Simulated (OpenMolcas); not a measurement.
# Run report: Te⁵⁺, multiconfigurational calculation

System: Te⁵⁺.
Method: state-averaged SS-CASPT2, IPEA shift 0, imaginary shift 0.1 hartree, closed shells 4s 4p 4d correlated, active space 1 electron in the shells 5s 5p, basis ANO-R3, X2C scalar Hamiltonian, spin-orbit coupling by RASSI with atomic mean-field integrals (OpenMolcas).

The input:
```
&GATEWAY
Coord
1

Te 0.0 0.0 0.0
Basis=ANO-R3
Group=XYZ
NoMove
AngMom=0.0 0.0 0.0
AMFI
&SEWARD
&RASSCF
FileOrb=start.orb
Symmetry=1
Spin=2
nActEl=1 0 0
Inactive=14 9
Ras2=1 3
CIRoot=1 1 1
SDav=1
CIMx=300
Iter=120 100
PrWF=0.3
OrbListing=Nothing
MaxOrb=0
Atom
>>> COPY $Project.JobIph JOB001
&RASSCF
FileOrb=start.orb
Symmetry=2
Spin=2
nActEl=1 0 0
Inactive=14 9
Ras2=1 3
CIRoot=3 3 1
SDav=3
CIMx=300
Iter=120 100
PrWF=0.3
OrbListing=Nothing
MaxOrb=0
Atom
>>> COPY $Project.JobIph JOB002
&RASSI
NrOfJobIphs=2 1 3
1
1 2 3
IphNames
JOB001
JOB002
EJob
SpinOrbit
DIPRint=1.0
SOCoupling=1000.0
Subsets=2
MEES
Property=10
'ANGMOM' 1 'ANGMOM' 2 'ANGMOM' 3 'MLTPL  1' 1 'MLTPL  1' 2 'MLTPL  1' 3
'AMFI' 1 'AMFI' 2 'AMFI' 3 'MLTPL  2' 6
SOProperty=3
'ANGMOM' 1 'ANGMOM' 2 'ANGMOM' 3
>>> COPY JOB001 $Project.JobIph
&CASPT2
Multistate=1 1
Frozen=8 6
IPEA=0.0
Imaginary=0.1
MaxIter=60
WThr=0.0 0.3 0.05
PrWF=0.5
NoMix
>>> COPY JOB002 $Project.JobIph
&CASPT2
Multistate=3 1 2 3
Frozen=8 6
IPEA=0.0
Imaginary=0.1
MaxIter=60
WThr=0.0 0.3 0.05
PrWF=0.5
NoMix
```

The file start.orb holds starting orbitals from an earlier step. A driver script formed the levels outside the program, from RASSI's spin-orbit matrix and the CASPT2 energies (for multi-state variants, the effective Hamiltonian), averaged over the components of each term or state. The log and the time are those of the CASPT2 step.

Hardware: 1 CPU thread, shared host.

Output (extracts):
```
--- CASPT2 ---
Orbital specifications:
      -----------------------

      Symmetry species                           1   2
                                                ag  au
      Frozen orbitals                            8   6
      Inactive orbitals                          6   3
      Active orbitals                            1   3
      Secondary orbitals                        45  59
      Deleted orbitals                           0   0
      Number of basis functions                 60  71
Type of calculation                        SS-CASPT2
      Fock operator                              state-specific
      IPEA shift                                 0.00
      Real shift                                 0.00
      Imaginary shift                            0.10
      The input orbitals will be transformed to quasi-canonical
Reference energy:       -6785.5980460731
      E2 (Non-variational):      -0.7436753869
      Shift correction:          -0.0000838526
      E2 (Variational):          -0.7437592395
      Total energy:           -6786.3418053126
      Residual norm:              0.0000001010
      Reference weight:           0.93460
      Contributions to the CASPT2 correlation energy
      Active & Virtual Only:         -0.0000000000
      One Inactive Excited:          -0.0710164587
      Two Inactive Excited:          -0.6726589282
::    CASPT2 Root  1     Total energy:  -6786.34180531
--- CASPT2 ---
Orbital specifications:
      -----------------------

      Symmetry species                           1   2
                                                ag  au
      Frozen orbitals                            8   6
      Inactive orbitals                          6   3
      Active orbitals                            1   3
      Secondary orbitals                        45  59
      Deleted orbitals                           0   0
      Number of basis functions                 60  71
Type of calculation                        MS-CASPT2
      Fock operator                              state-specific
      IPEA shift                                 0.00
      Real shift                                 0.00
      Imaginary shift                            0.10
      The input orbitals will be transformed to quasi-canonical
Reference energy:       -6785.1461822267
      E2 (Non-variational):      -0.7289360457
      Shift correction:          -0.0000858051
      E2 (Variational):          -0.7290218508
      Total energy:           -6785.8752040775
      Residual norm:              0.0000000611
      Reference weight:           0.93598
      Contributions to the CASPT2 correlation energy
      Active & Virtual Only:         -0.0000000000
      One Inactive Excited:          -0.0563481691
      Two Inactive Excited:          -0.6725878766
Reference energy:       -6785.1461822267
      E2 (Non-variational):      -0.7289360457
      Shift correction:          -0.0000858051
      E2 (Variational):          -0.7290218508
      Total energy:           -6785.8752040775
      Residual norm:              0.0000000611
      Reference weight:           0.93598
      Contributions to the CASPT2 correlation energy
      Active & Virtual Only:         -0.0000000000
      One Inactive Excited:          -0.0563481691
      Two Inactive Excited:          -0.6725878766
::    CASPT2 Root  1     Total energy:  -6785.87520408
::    CASPT2 Root  2     Total energy:  -6785.87520408
::    CASPT2 Root  3     Total energy:  -6785.87520408
::    MS-CASPT2 Root  1     Total energy:  -6785.87520408
::    MS-CASPT2 Root  2     Total energy:  -6785.87520408
::    MS-CASPT2 Root  3     Total energy:  -6785.87520408
```

Spin-orbit levels, grouped by J and assigned:

| Configuration | Level | E (cm⁻¹) | LS purity (%) | Landé g |
| --- | --- | --- | --- | --- |
| 5s | ²S₁/₂ | 0 | 100 | 2.002 |
| 5p | ²P°₁/₂ | 95,930 | 100 | 0.666 |
| 5p | ²P°₃/₂ | 105,600 | 100 | 1.334 |

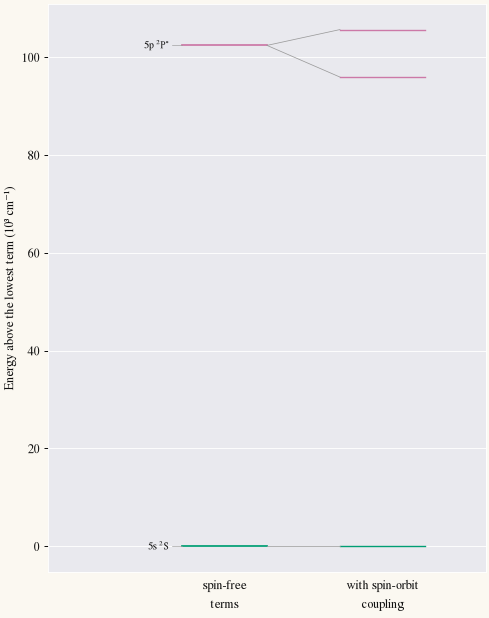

Fig. 1: Terms of Te⁵⁺ (tellurium, Z = 52) without and with spin-orbit coupling; the J values are left off. 5s ²S (at 0) gives the one level J = 1/2; 5p ²P° (at 102,000 cm⁻¹) splits over 9,720 cm⁻¹ into J = 1/2, 3/2 from the bottom up (normal). The ground level lies 0 below the lowest term.

Results in brief:

- outcome: converged
- lowest level: 5s ²S₁/₂
- first excited level: 5p ²P°₁/₂, 95,929 cm⁻¹ (measured: 93,335)
- energy of the lowest spin-free term: −6786.34181 hartree
- energy of the lowest spin-orbit level: −6786.34181 hartree
- CASPT2 correlation energy: −0.7438 hartree
- largest spread among components of a term: 0.0 cm⁻¹
- lowest reference weight: 0.935
- wall time: 2.9 s

Notes:

The run is of multi-state type; this report uses its single-state energies.
